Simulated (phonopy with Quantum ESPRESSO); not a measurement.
# PdTe: zone-centre modes as displacements

PdTe (space group P6₃/mmc, No. 194). Drawn are three of the zone-centre modes. The arrows give direction and relative size of each atom's displacement. Modes computed with LDA in Quantum ESPRESSO and phonopy from the forces in 1 × 1 × 1 supercells with displaced atoms (12 × 12 × 8 k-points for the unit cell).

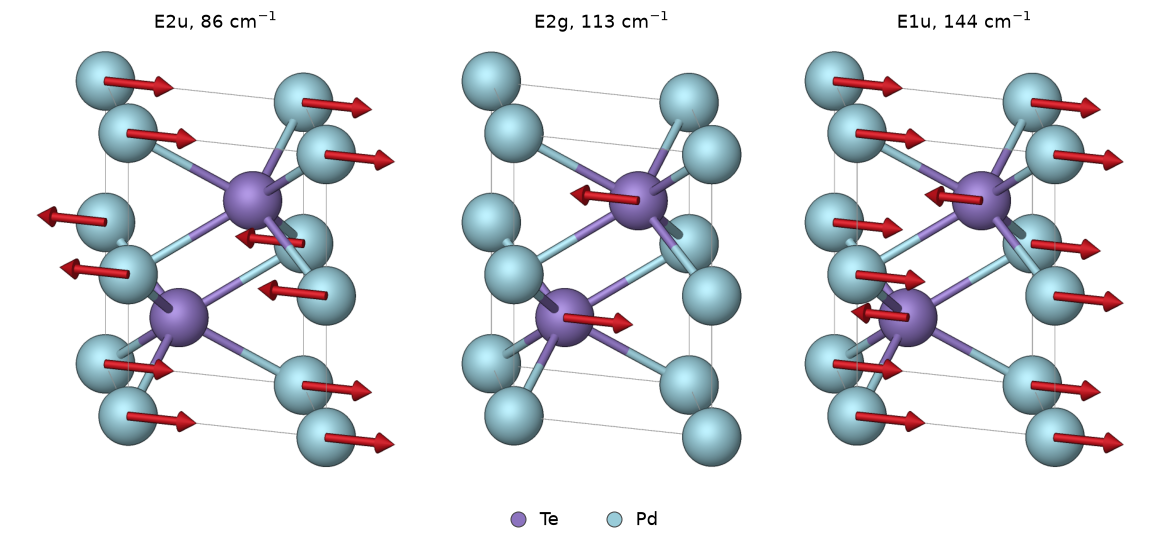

The E2u mode at 86 cm⁻¹ is twofold, so the motion can also point elsewhere; in it the Te atoms stay at rest and the Pd atoms move. The E2g mode at 113 cm⁻¹ is twofold, so the motion can also point elsewhere; in it the Pd atoms stay at rest and the Te atoms move. The E1u mode at 144 cm⁻¹ is twofold, so the motion can also point elsewhere; in it Pd has 55 % of the kinetic energy.

Cost of the run (Quantum ESPRESSO, forces on displaced supercells, LDA, TePd, 4 atoms, k-mesh 12×12×8, supercell 1×1×1): 12 min of wall time on 4 threads of Intel Xeon at 2.70GHz, shared host.

[This study's Quantum ESPRESSO runs used version 7.5.]
